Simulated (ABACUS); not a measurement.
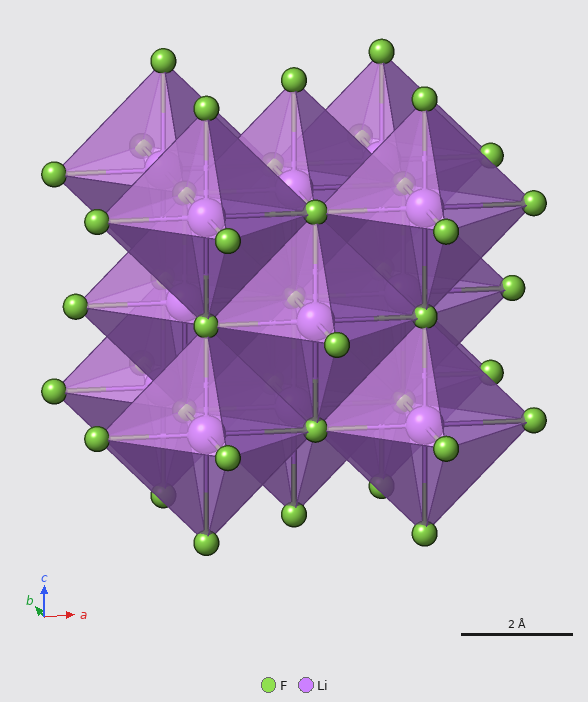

The starting structure (polyhedral view of the cell 4 times as large as that of the calculation, set on its symmetry axes, seen slightly off an axis; polyhedra are completed across the faces of the cell).

**Geometry relaxation, with input and output: LiF (part 1 of 3)**

LiF (2 atoms in the cell), computed with Kohn-Sham DFT of a periodic cell, PBE, PseudoDojo NC SR 0.5 PBE stringent, no spin polarisation (ABACUS 3.10.1).

The structure derives from an entry of the Crystallography Open Database.

## Input file
```
INPUT_PARAMETERS
suffix              LiF
calculation         cell-relax
basis_type          lcao
pseudo_dir          ./
orbital_dir         ./
symmetry            1
dft_functional      pbe
ecutwfc             100
pseudo_rcut         10
nspin               1
nbands              6
ks_solver           genelpa
smearing_method     fd
smearing_sigma      0.00367493
scf_thr             1e-07
scf_nmax            100
mixing_type         broyden
mixing_beta         0.7
cal_force           1
cal_stress          1
out_mul             1
relax_nmax          60
force_thr_ev        0.01
relax_method        cg
out_stru            1
stress_thr          0.5
```

## File STRU
```
ATOMIC_SPECIES
F 18.9984 F.upf
Li 6.9400 Li.upf

NUMERICAL_ORBITAL
F_confined-atom_6au_1s1p.orb
Li_confined-atom_8au_2s.orb

LATTICE_CONSTANT
1.8897261246

LATTICE_VECTORS
0.0000000000 2.0140000000 2.0140000000
2.0140000000 0.0000000000 2.0140000000
2.0140000000 2.0140000000 0.0000000000

ATOMIC_POSITIONS
Direct

F
0.0
1
0.5000000000 0.5000000000 0.5000000000 1 1 1

Li
0.0
1
0.0000000000 0.0000000000 0.0000000000 1 1 1
```

## File KPT
```
K_POINTS
0
Gamma
10 10 10 0 0 0
```

Hardware: 4 threads of Intel Xeon (Sapphire Rapids), 16 GiB of memory available, shared host.

Launched with:
```bash
OMP_NUM_THREADS=1 mpirun -np 4 abacus > log
```

## Log
```
ABACUS v3.10.1

               Atomic-orbital Based Ab-initio Computation at UStc

 ------------------------------------------------------------------------------------

 READING GENERAL INFORMATION
                           global_out_dir = OUT.LiF/
                           global_in_card = INPUT
                               pseudo_dir = ./
                              orbital_dir = ./
                                    DSIZE = 4
                                    GSIZE = 1

 READING UNITCELL INFORMATION
                                    ntype = 2
                  lattice constant (Bohr) = 1.88973
              lattice constant (Angstrom) = 1

 READING ATOM TYPE 1
                               atom label = F
                      L=0, number of zeta = 1
                      L=1, number of zeta = 1
             number of atom for this type = 1

 READING ATOM TYPE 2
                               atom label = Li
                      L=0, number of zeta = 2
             number of atom for this type = 1

                        TOTAL ATOM NUMBER = 2
DIRECT COORDINATES
    atom                   x                   y                   z     mag                  vx                  vy                  vz
taud_F1            0.5000000000        0.5000000000        0.5000000000  0.0000        0.0000000000        0.0000000000        0.0000000000
taud_Li1            0.0000000000        0.0000000000        0.0000000000  0.0000        0.0000000000        0.0000000000        0.0000000000

                          Volume (Bohr^3) = 110.257
                             Volume (A^3) = 16.3383

 Lattice vectors: (Cartesian coordinate: in unit of a_0)
                   +0              +2.014              +2.014
               +2.014                  +0              +2.014
               +2.014              +2.014                  +0
 Reciprocal vectors: (Cartesian coordinate: in unit of 2 pi/a_0)
            -0.248262           +0.248262           +0.248262
            +0.248262           -0.248262           +0.248262
            +0.248262           +0.248262           -0.248262
 The esolver type has been set to : ksdft_lcao

                PAO radial cut off (Bohr) = 10

 Read in pseudopotential file is F.upf
                     pseudopotential type = NC
          exchange-correlation functional = PBE
                 nonlocal core correction = 1
                        valence electrons = 7
                                     lmax = 2
                           number of zeta = 2
                     number of projectors = 5
                           L of projector = 0
                           L of projector = 0
                           L of projector = 1
                           L of projector = 1
                           L of projector = 2
                PAO radial cut off (Bohr) = 10

 Read in pseudopotential file is Li.upf
                     pseudopotential type = NC
          exchange-correlation functional = PBE
                 nonlocal core correction = 0
                        valence electrons = 3
                                     lmax = 1
                           number of zeta = 2
                     number of projectors = 4
                           L of projector = 0
                           L of projector = 0
                           L of projector = 1
                           L of projector = 1
     initial pseudo atomic orbital number = 6

 SETUP THE ELECTRONS NUMBER
             electron number of element F = 7
       total electron number of element F = 7
            electron number of element Li = 3
      total electron number of element Li = 3
            AUTOSET number of electrons:  = 10
                           occupied bands = 5
                                   NLOCAL = 6
                                   NBANDS = 6
                                   NBANDS = 6
                                   NLOCAL = 6

%%%%%%%%%%%%%%%%%%%%%%%%%%%%%%%%%%%%%%%%%%%%%%%%%%%%%%%%%%%%%%%%%%%%%%%%%%%%%%%%%%%%%%%%%%%%%%%%%%%%%%%%%%
 Warning: the number of valence electrons in pseudopotential > 1 for Li: [He] 2s1
 Pseudopotentials with additional electrons can yield (more) accurate outcomes, but may be less efficient.
 If you're confident that your chosen pseudopotential is appropriate, you can safely ignore this warning.
%%%%%%%%%%%%%%%%%%%%%%%%%%%%%%%%%%%%%%%%%%%%%%%%%%%%%%%%%%%%%%%%%%%%%%%%%%%%%%%%%%%%%%%%%%%%%%%%%%%%%%%%%%

 SETUP THE PLANE WAVE BASIS
 energy cutoff for charge/potential (unit:Ry) = 400
            fft grid for charge/potential = [ 36, 36, 36 ]
                        fft grid division = [ 3, 3, 3 ]
        big fft grid for charge/potential = [ 12, 12, 12 ]
                                     nbxx = 432
                                     nrxx = 11664

 SETUP PLANE WAVES FOR CHARGE/POTENTIAL
                    number of plane waves = 15009
                         number of sticks = 805

 PARALLEL PW FOR CHARGE/POTENTIAL
     PROC   COLUMNS(POT)             PW
        1            201           3752
        2            201           3751
        3            201           3753
        4            202           3753
 --------------- sum -------------------
        4            805          15009
                            number of |g| = 193
                                  max |g| = 36.1792
                                  min |g| = 0.493073

----------- Double Check Mixing Parameters Begin ------------
mixing_type: broyden
mixing_beta: 0.7
mixing_gg0: 1
mixing_gg0_min: 0.1
mixing_ndim: 8
----------- Double Check Mixing Parameters End ------------

 LATTICE VECTORS: (CARTESIAN COORDINATE: IN UNIT OF A0)
                   +0              +2.014              +2.014
               +2.014                  +0              +2.014
               +2.014              +2.014                  +0
                       right hand lattice = 1
                                   NORM_A = 2.84823
                                   NORM_B = 2.84823
                                   NORM_C = 2.84823
                           ALPHA (DEGREE) = 60
                           BETA  (DEGREE) = 60
                           GAMMA (DEGREE) = 60

 The lattice vectors have been changed (STRU_SIMPLE.cif)

(for optimal symmetric configuration:)
                             BRAVAIS TYPE = 3
                     BRAVAIS LATTICE NAME = 03. Cubic F (face-centered)
                                    ibrav = 3
                                    IBRAV = 3
                                  BRAVAIS = FACE CENTERED CUBIC
                       LATTICE CONSTANT A = 4.028
Original cell was already a primitive cell.
                        ROTATION MATRICES = 48
              PURE POINT GROUP OPERATIONS = 48
                   SPACE GROUP OPERATIONS = 48
                              POINT GROUP = O_h
               POINT GROUP IN SPACE GROUP = O_h

 SETUP K-POINTS
                                    nspin = 1
                   Input type of k points = Monkhorst-Pack(Gamma)
                                   nkstot = 1000
                       right hand lattice = 1
(for reciprocal lattice: )
                             BRAVAIS TYPE = 2
                     BRAVAIS LATTICE NAME = 02. Cubic I (body-centered)
                                    ibrav = 2
                       right hand lattice = 1
(for k-lattice: )
                             BRAVAIS TYPE = 2
                     BRAVAIS LATTICE NAME = 02. Cubic I (body-centered)
                                    ibrav = 2
                       right hand lattice = 1
                        ROTATION MATRICES = 48
                               nkstot_ibz = 47
K-POINTS REDUCTION ACCORDING TO SYMMETRY
     IBZ    DIRECT_X    DIRECT_Y    DIRECT_Z  WEIGHT  ibz2bz
       1  0.00000000  0.00000000  0.00000000  0.0010       0
       2  0.10000000  0.10000000  0.10000000  0.0080       1
       3  0.20000000  0.20000000  0.20000000  0.0080       2
       4  0.30000000  0.30000000  0.30000000  0.0080       3
       5  0.40000000  0.40000000  0.40000000  0.0080       4
       6  0.50000000  0.50000000  0.50000000  0.0040       5
       7  0.10000000  0.10000000  0.00000000  0.0060      11
       8  0.20000000  0.20000000  0.10000000  0.0240      12
       9  0.30000000  0.30000000  0.20000000  0.0240      13
      10  0.40000000  0.40000000  0.30000000  0.0240      14
      11  0.50000000  0.50000000  0.40000000  0.0240      15
      12  0.50000000  0.40000000  0.40000000  0.0240      16
      13  0.40000000  0.30000000  0.30000000  0.0240      17
      14  0.30000000  0.20000000  0.20000000  0.0240      18
      15  0.10000000  0.10000000  0.20000000  0.0120      19
      16  0.20000000  0.20000000  0.00000000  0.0060      22
      17  0.30000000  0.30000000  0.10000000  0.0240      23
      18  0.40000000  0.40000000  0.20000000  0.0240      24
      19  0.50000000  0.50000000  0.30000000  0.0240      25
      20 -0.40000000  0.40000000  0.40000000  0.0240      26
      21  0.50000000  0.30000000  0.30000000  0.0240      27
      22  0.40000000  0.20000000  0.20000000  0.0120      28
      23  0.30000000  0.30000000  0.00000000  0.0060      33
      24  0.40000000  0.40000000  0.10000000  0.0240      34
      25  0.50000000  0.50000000  0.20000000  0.0240      35
      26 -0.30000000  0.40000000  0.40000000  0.0240      36
      27 -0.40000000  0.30000000  0.30000000  0.0120      37
      28  0.40000000  0.40000000  0.00000000  0.0060      44
      29  0.50000000  0.50000000  0.10000000  0.0240      45
      30 -0.20000000  0.40000000  0.40000000  0.0120      46
[... 17 further k points ...]

                               nkstot now = 47
[... K-POINTS DIRECT COORDINATES: 47 rows ...]

           k-point number in this process = 47
       minimum distributed K point number = 47
[... stars of the k points ...]

[... K-POINTS CARTESIAN COORDINATES: 47 rows ...]

[... K-POINTS DIRECT COORDINATES: 47 rows ...]

 SETUP PLANE WAVES FOR WAVE FUNCTIONS
     energy cutoff for wavefunc (unit:Ry) = 100
              fft grid for wave functions = [ 36, 36, 36 ]
                    number of plane waves = 2637
                         number of sticks = 253

 PARALLEL PW FOR WAVE FUNCTIONS
     PROC   COLUMNS(POT)             PW
        1             63            659
        2             63            659
        3             63            659
        4             64            660
 --------------- sum -------------------
        4            253           2637

 SET NONLOCAL PSEUDOPOTENTIAL PROJECTORS
 SET NONLOCAL PSEUDOPOTENTIAL PROJECTORS
 max number of nonlocal projetors among all species is 5

 -------------------------------------------
 STEP OF RELAXATION : 1
 -------------------------------------------

 SETUP SEARCHING RADIUS FOR PROGRAM TO SEARCH ADJACENT ATOMS
                  longest orb rcut (Bohr) = 8
   longest nonlocal projector rcut (Bohr) = 1.62
                     search radius (Bohr) = 19.2
              searching radius is (Bohr)) = 19.2
         searching radius unit is (Bohr)) = 1.89
                         PeriodicBoundary = 1
                        Radius(unit:lat0) = 10.2
                                   glayer = [ 6, 6, 6 ]
                             glayer_minus = [ 5, 5, 5 ]

Find the coordinate range of the input atom(unit:lat0).
                                  min_tau = [ -20.1, -20.1, -20.1 ]
                                  max_tau = [ 22.2, 22.2, 22.2 ]
                                BoxNumber = [ 11, 11, 11 ]

 SETUP EXTENDED REAL SPACE GRID FOR GRID INTEGRATION
                          real space grid = [ 36, 36, 36 ]
                 big cell numbers in grid = [ 12, 12, 12 ]
             meshcell numbers in big cell = [ 3, 3, 3 ]
                        extended fft grid = [ 22, 22, 22 ]
                dimension of extened grid = [ 57, 57, 57 ]
                            UnitCellTotal = 125
              Atom number in sub-FFT-grid = 2
    Local orbitals number in sub-FFT-grid = 6
                                ParaV.nnr = 1133
                                 init_chg = atomic

 LCAO ALGORITHM --------------- ION=   1  ELEC=   1--------------------------------

 Density error is 0.125366129497
----------------------------------------------------------
     Energy           Rydberg                 eV
----------------------------------------------------------
 E_KohnSham     -64.0176715183       -871.0051053415
 E_Harris       -61.3573878708       -834.8100894386
 E_Fermi        0.5647352599         7.6836173957
----------------------------------------------------------

 LCAO ALGORITHM --------------- ION=   1  ELEC=   2--------------------------------

 Density error is 0.0174909393991
----------------------------------------------------------
     Energy           Rydberg                 eV
```

Run time: the PBE cell relaxation behind this (2 atoms in its input) needed 5.4 s (wall time) on 4 MPI ranks of Intel Xeon Platinum 8488C (Sapphire Rapids). The machine was shared, so the time is rough.
